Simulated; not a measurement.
**Energy of ZnO₂ along a shift of atoms along one path**

System: ZnO₂ (P1, 12 atoms in the cell).
Method: DFT LDA, scalar-relativistic, plane waves, PAW, PAW set soft_1, no spin polarisation.

The 7 runs differ only in the geometry, by a shift of atoms along one path in a fixed cell. The shift s is measured from run 4: O5 moves along the Cartesian direction (0.00, 0.00, 1.00). The structure derives from a Materials Project entry.

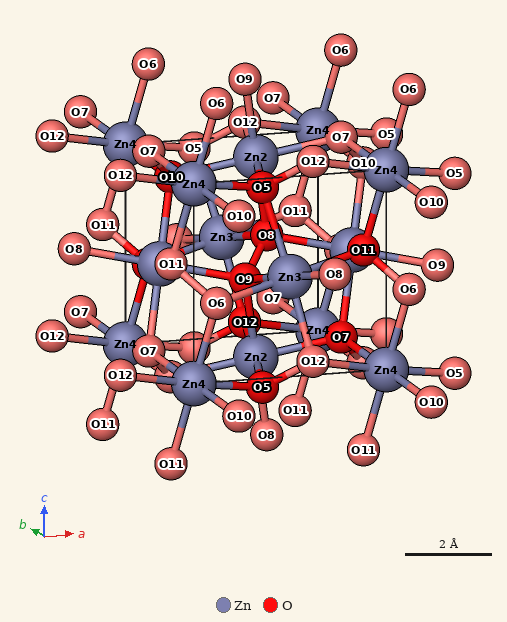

Figure 1. The structure of run 4 (ball-and-stick view of the cell of the calculation, seen slightly off an axis; neighbours outside the cell are drawn fainter; atoms are numbered from 1 in the order of the input).

**Input of run 4**
```yaml
crystal:
  lattice:
    - [4.8031443982, 0.0, 0.0]
    - [0.0, 4.8031443982, 0.0]
    - [0.0, 0.0, 4.8031443982]
  atoms:
    - { symbol: Zn, position: [0.0, 0.5, 0.5] }
    - { symbol: Zn, position: [0.5, 0.5, 0.0] }
    - { symbol: Zn, position: [0.5, 0.0, 0.5] }
    - { symbol: Zn, position: [0.0, 0.0, 0.0] }
    - { symbol: O, position: [0.3874334311, 0.0875829353, 0.9374006983] }
    - { symbol: O, position: [0.0875829353, 0.9124170647, 0.4124170647] }
    - { symbol: O, position: [0.9124170647, 0.4124170647, 0.0875829353] }
    - { symbol: O, position: [0.5875829353, 0.5875829353, 0.5875829353] }
    - { symbol: O, position: [0.4124170647, 0.4124170647, 0.4124170647] }
    - { symbol: O, position: [0.0875829353, 0.5875829353, 0.9124170647] }
    - { symbol: O, position: [0.9124170647, 0.0875829353, 0.5875829353] }
    - { symbol: O, position: [0.5875829353, 0.9124170647, 0.0875829353] }
basis:
  ecutwfc: 420
kpoints:
  mp_grid: { grid: [6, 6, 6] }
hamiltonian:
  xc: lda
  pseudopotentials: { kind: paw, paw: { folder: soft_1 } }
scf:
  occupations: { method: gaussian, width: 0.05 }
output:
  forces: true
  stress: true
  eigenvalues: true
```

Command:
```bash
dft run input.yaml --threads 4 --pin off --max-ram 8192MiB --backend cpu --events-out ev --progress --plain --runs-dir out
```

Run 6 differs from it as follows:
```diff
-    - { symbol: O, position: [0.3874334311, 0.0875829353, 0.9374006983] }
+    - { symbol: O, position: [0.3874334311, 0.0875829353, 0.9873679656] }
```

**Results, with one run withheld**

```csv
run,shift s of O5 (Å),"free energy per atom, from the lowest run given (meV)",pressure (GPa),gap on the mesh (eV),force along the path (eV/Å)
1,−0.3600,36.62,−0.25,0.61,3.334
2,−0.2400,11.05,−0.60,1.18,1.810
3,−0.1200,0.00,−0.37,1.78,0.417
4,0.0000,2.41,0.33,2.18,−0.881
5,0.1200,17.19,1.38,2.03,−2.046
6,0.2400,?,?,?,?
7,0.3600,75.87,4.13,1.66,−3.606
```

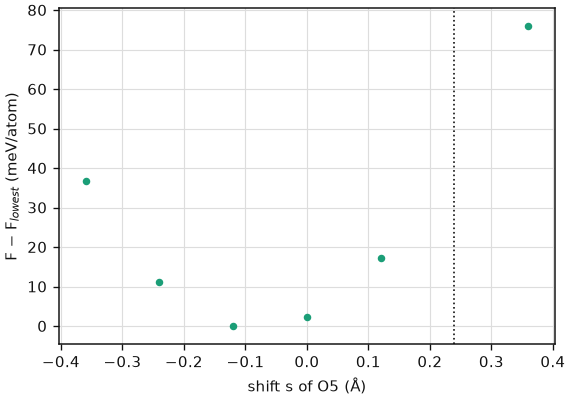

Figure 2. Free energy per atom of the runs given; the dotted line marks run 6.

Fit the runs given and predict run 6.

A cubic polynomial in the coordinate, fitted to the 6 runs given, misses them by at most 0.17 meV per atom. With x = s + 0.0400, it reads F = 0.33164 + 39.114 x + 431.5 x² − 142.62 x³ (meV per atom). At run 6 it gives 41.98 meV per atom, and the run itself gives 42.59. The slope of the fit gives a force −dF/ds of −2.967 eV/Å along the path (summed over the atoms that move), and the printed forces give −2.988 eV/Å. The fit has its minimum at s = −0.0843 Å. So low a polynomial doesn't follow these energies more closely. The gap on the mesh lies between 0.61 eV (run 1) and 2.18 eV (run 4); run 6 has 1.85 eV. These are gaps of this functional on this mesh, which can miss the band edges; they aren't the measured gap.

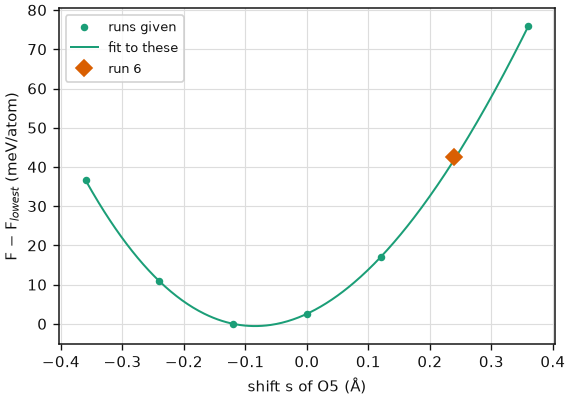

Figure 3. The fit and the withheld run.

**Output, shortened to warnings, some set-up lines, iterations and results (run 6)**
```
Warning: [file] the record states the generating functional pbe (its physics header spells it `PBE`), which answers neither for hamiltonian.xc's functional nor for the lda family's — results may be inconsistent (PPs are generated against a specific XC)
Warning: [file] the record states the generating functional pbe (its physics header spells it `PBE`), which answers neither for hamiltonian.xc's functional nor for the lda family's — results may be inconsistent (PPs are generated against a specific XC)
Basis set: ecut = 420 eV, 2109 PW (Γ)
Symmetry: 1 space group operations
k-points: 112 of 216 (time reversal used)
Initial density: superposition of atomic densities (chi_scale 0.1, normalization cell, long waves kept (reshape's long-wave potential 0.03 eV rms))
[...]
SCF iter   1: F=—  HF=-17424.220141 eV  |F-HF|=—  |Δ(HF+E_count)|=         —  Δρ=1.80e-1  dr2=2.18e1  ethr=3.10e-3  ⟨swp⟩=6.3  Hψ=27860  notcnv=0  defer=84
SCF iter   2: F=—  HF=-17417.390398 eV  |F-HF|=—  |Δ(HF+E_count)|=    6.83e0  Δρ=6.38e-2  dr2=2.81e0  ethr=3.10e-3  ⟨swp⟩=3.7  Hψ=16452  notcnv=0  defer=613
SCF iter   3: F=—  HF=-17416.026562 eV  |F-HF|=—  |Δ(HF+E_count)|=    1.36e0  Δρ=3.05e-2  dr2=7.85e-1  ethr=2.93e-3  ⟨swp⟩=2.0  Hψ=12452  notcnv=0  defer=637
SCF iter   4: F=—  HF=-17415.807836 eV  |F-HF|=—  |Δ(HF+E_count)|=   2.19e-1  Δρ=1.35e-2  dr2=7.02e-2  ethr=8.17e-4  ⟨swp⟩=3.0  Hψ=11886  notcnv=0  defer=637
SCF iter   5: F=—  HF=-17415.840826 eV  |F-HF|=—  |Δ(HF+E_count)|=   3.30e-2  Δρ=2.63e-3  dr2=4.90e-3  ethr=7.32e-5  ⟨swp⟩=2.0  Hψ=12476  notcnv=0  defer=644
SCF iter   6: F=—  HF=-17415.838745 eV  |F-HF|=—  |Δ(HF+E_count)|=   2.08e-3  Δρ=8.94e-4  dr2=4.88e-4  ethr=5.10e-6  ⟨swp⟩=2.0  Hψ=11248  notcnv=0  defer=196
SCF iter   7: F=—  HF=-17415.838876 eV  |F-HF|=—  |Δ(HF+E_count)|=   1.31e-4  Δρ=4.60e-4  dr2=1.28e-4  ethr=5.09e-7  ⟨swp⟩=2.0  Hψ=10182  notcnv=0  defer=196
SCF iter   8: F=—  HF=-17415.838827 eV  |F-HF|=—  |Δ(HF+E_count)|=   4.93e-5  Δρ=1.42e-4  dr2=1.56e-5  ethr=1.34e-7  ⟨swp⟩=2.0  Hψ=10410  notcnv=0  defer=196
SCF iter   9: F=—  HF=-17415.838830 eV  |F-HF|=—  |Δ(HF+E_count)|=   3.11e-6  Δρ=2.56e-5  dr2=6.50e-7  ethr=1.62e-8  ⟨swp⟩=2.0  Hψ=9700  notcnv=0  defer=196
SCF iter  10: F=-17415.838830 eV  HF=-17415.838830 eV  |F-HF|=1.09e-8  |Δ(HF+E_count)|=  1.93e-10  Δρ=4.27e-6  dr2=2.27e-8  ethr=1.04e-10  ⟨swp⟩=9.7  Hψ=30514  notcnv=0
SCF 1 converged in 10 iterations: F = -17415.838830 eV  dr2 = 2.27e-8
SCF converged after 10 iterations
Free energy (F): -17415.838830 eV
Harris-Foulkes:  -17415.838830 eV  (|F-HF|=1.09e-8)
Internal energy: -17415.838830 eV  (E = F + TS)
E sigma→0 (E₀):  -17415.838830 eV
Fermi energy:    10.521284 eV
--- Per-component energies (eV) ---
  E_band       = 174.626313
  E_kinetic    = 1928.306653
  E_local      = -9312.262937  (includes V_loc(G=0)·N_el)
  E_nonlocal   = 3752.241159
  E_hartree    = 3394.424878
  E_xc         = -868.804345
  E_vxc        = -923.804790  (∫ρ·V_xc dr)
  E_paw        = -8523.253489  (= ΣΔE_a)
  E_vpaw       = -2058.704922  (= ΣTr[D̂ρ^β])
  E_aug_tail   = 0.005095  (compensation charges beyond the density's cutoff)
  E_ewald      = -7793.499790
  E_core_change = 7.003946  (= ΣΔE_core)
  E_smearing   = -0.000000  (= −TS)
  E_closure    = 0.000000  (closes the sum)
  Σ components = -17415.838830   (vs F -17415.838830, Δ=0.00e0)
--- Forces (eV/Å), atoms counted from 1 ---
  atom   1  Zn     0.01862671     0.01440356    -0.01784589
  atom   2  Zn     0.00596458    -0.00088009     0.01448610
  atom   3  Zn    -0.00641403    -0.01990331     0.15158279
  atom   4  Zn    -0.78891267    -0.19811372     0.02219975
  atom   5  O     -0.42442476     2.03514370    -2.98846217
  atom   6  O     -0.10350130    -0.10084580     0.58253883
  atom   7  O     -0.16332246     0.07592260     0.00131504
  atom   8  O     -0.07568119     0.14021695     0.37857537
  atom   9  O      0.13113088    -0.10522987     0.28828167
  atom  10  O     -0.03026906    -0.09210378    -0.07447914
  atom  11  O     -0.17306315     0.00990983     0.12035872
  atom  12  O      1.60986889    -1.75852188     1.52146798
  max |Σ_I F_I| component: 1.90e-5 eV/Å
--- Stress (GPa, compression-positive) ---
        3.038660      -0.834057       1.639637
       -0.834057       2.152439      -1.923789
        1.639637      -1.923789       2.838774
  P = ⅓ Tr σ = 2.6766 GPa (26.766 kbar)
```

Warnings of the run: the PAW datasets were made with another functional.

Time and hardware: 7 timed runs behind this (LDA single point; inputs of 12 atoms) took 21 to 26 s of wall time each (median 22 s), on 4 threads of Arm Neoverse V2. The hosts were shared, so the times are rough. The program was a development build.
